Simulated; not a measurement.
# Band structure of AgI

AgI in the cubic space group F4̄3m; a = 6.348 Å. These bands were calculated with the LDA functional (a plane-wave cutoff of 420 eV and 8 × 8 × 8 k-points). Dots are the computed points. Zero is the top of the valence band.

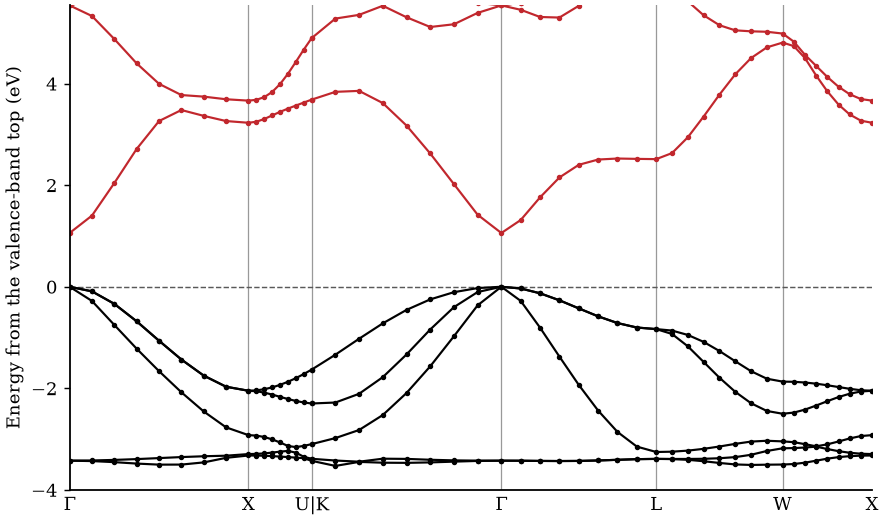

**Where on the path is the highest filled state?** At Γ.

**Where does the lowest empty state lie?** At Γ.

**Is the gap on this path direct, and how large is it?** Direct, 1.06 eV.

LDA as a rule gives too small a gap, so the measured one is probably larger. The run leaves out spin–orbit coupling, which for I splits and shifts bands noticeably.

What the underlying runs cost (LDA, AgI, 2 atoms, k-mesh 8×8×8, cutoff 420 eV), all on 2 threads of Arm Neoverse V2, shared host:

| run | dense mesh | wall time |
| --- | --- | --- |
| cell relaxation | – | 4.3 s |
| SCF, dense-mesh levels and bands, from a saved state | 18×18×18 | 14 s |
